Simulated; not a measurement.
# A sum rule for ZnO

Zincite (ZnO), space group P6₃mc (No. 186); a = 3.249 Å and c = 5.206 Å. The program computed the response with r²SCAN, from independent transitions between the bands, on a mesh of 12 × 12 × 6 k-points, with Gaussian lines of 0.17 eV full width. The field points along the optic axis.

All transitions between bands add to the electrons' share of the dielectric constant, ε∞, each weighted by the inverse of its energy.

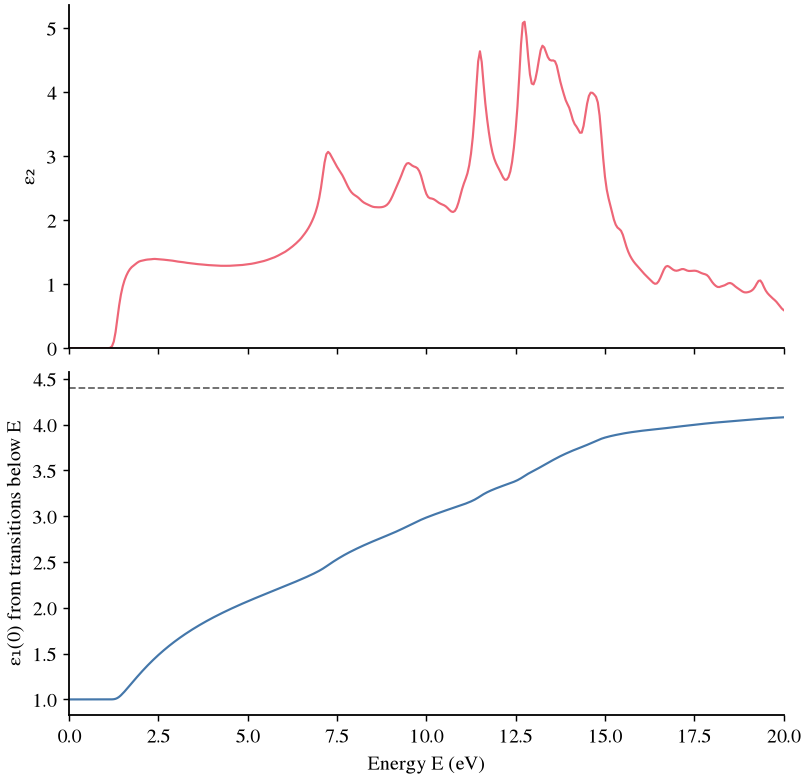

The lower curve adds up the transitions by ε₁(0) = 1 + (2/π) ∫ ε₂(E)/E dE, from zero to the energy on the axis. The dashed line marks where the run's own curve of ε₁ starts, 4.40. Half of what exceeds 1 is reached at 8.4 eV; transitions above 10 eV add 1.42. The integral ends at 4.08; the missing 0.32 belongs to transitions beyond the plot. Weighted with E instead of 1/E, the same integral counts electrons: up to 20 eV it comes to 4.6 electrons for each ZnO.

Local fields, left out here, as a rule lower ε∞. Excitons are missing, so measured absorption is stronger near its onset. r²SCAN as a rule gives too small a gap, and with it too large a dielectric constant.

Cost of the run (SCF and optical response, r2SCAN, ZnO, 4 atoms, k-mesh 8×8×5, cutoff 500 eV, dense mesh 12×12×6): 39 s of wall time on 4 threads of Arm Neoverse V2, shared host.
